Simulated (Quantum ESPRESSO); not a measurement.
# Aluminum: heat capacity C_V against temperature, fitted and tested on a withheld row

System: Aluminum, 1 Al in the cell, space group Fm-3m. Cell as run: a = 2.813, b = 2.813, c = 2.813 Å, angles 60.0, 60.0, 60.0°, 1 atoms. From the study “Aluminum (Fm-3m): electron-phonon coupling”.

Method: DFT LDA, scalar-relativistic, plane waves, PseudoDojo norm-conserving pseudopotentials (Quantum ESPRESSO 7.5). Settings shared by all rows: cutoff 44 Ry, 16×16×16 k-mesh, Marzari-Vanderbilt occupations, smearing width 0.02 Ry, 4×4×4 q-mesh, acoustic sum rule “crystal”, DOS mesh 20×20×20. These are harmonic frequencies at zero temperature: anharmonic shifts and linewidths and thermal expansion are left out.

Harmonic thermodynamic functions per atom, summed over the density of states scaled to three modes an atom; melting is ignored.

The table, with one value held back:

```csv
temperature (K),heat capacity C_V (J/mol-atom/K)
0,0.00
50,3.29
100,12.19
200,20.30
300,22.69
400,23.64
500,24.10
600,24.35
700,?
800,24.61
900,24.68
1000,24.73
```

Q: Choose a law, fit it, and give the withheld heat capacity C_V (temperature = 700 K).

**Law.** At high temperature the harmonic heat capacity approaches 3R as C_V = 3R (1 − Θ²/20T² + b/T⁴), a parabola in 1/T², with Θ the second-moment Debye temperature. Only rows above 0.85 × 3R are used. In symbols, C_V = c0 + c1 w + c2 w², w = 10⁴/T², with heat capacity C_V in J/mol-atom/K.

**Fit.** Least squares on 7 rows gives c0 = 24.9448, c1 = -21.6441 and c2 = 12.1666.

```csv
temperature (K),w,computed,fit,computed − fit
300,0.11111,22.69,22.690,0.000
400,0.0625,23.64,23.640,0.000
500,0.04,24.10,24.099,0.001
600,0.027778,24.35,24.353,-0.003
800,0.015625,24.61,24.610,0.000
900,0.012346,24.68,24.679,0.001
1000,0.01,24.73,24.730,0.000
```

The intercept, 24.94, stands against 3R = 24.94 J/(mol K). From the linear term, Θ = √(−20 × 10⁴ c1 / c0) = 417 K.

**Prediction.** At temperature = 700 K, w = 0.020408, so the law predicts 24.508 J/mol-atom/K. The computed value is 24.50 J/mol-atom/K, 0.008 below the prediction (under 0.1 % of it). The row lies between fitted rows, so this is an interpolation. The miss is 6.3 times the rms residual of the fit, 0.001.

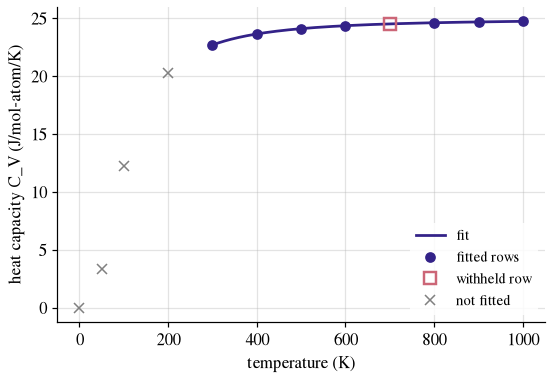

The rows, the fitted law and the withheld row.

Measured cost of this study's runs, whether or not they are used above (LDA, Al, 1 atom, k-mesh 16×16×16, cutoff 44 Ry, q-mesh 4×4×4), on shared hosts:

| program | run | hardware | wall time |
| --- | --- | --- | --- |
| Quantum ESPRESSO's ph.x | phonons by linear response | 4 MPI ranks of Intel Xeon at 2.50GHz (Skylake/Cascade Lake) | 20 min |
| Quantum ESPRESSO's matdyn.x | phonon density of states, Eliashberg function | 1 thread of Intel Xeon at 2.50GHz (Skylake/Cascade Lake) | 53 s |

Each time is that of one step. Some steps read the files of earlier runs, which need not all be listed here.

[Host names and launcher messages were left out of these logs when they were recorded.]

[Logs are printed without paths, hosts, clocks, repeated set-up lines and the standing remarks that a program may print on its own settings, such as how far it seeks lower states.]

[Hosts, paths, dates, database ids (printed as entryN), source tags and the programs' standing remarks are cut or masked in the printed files.]
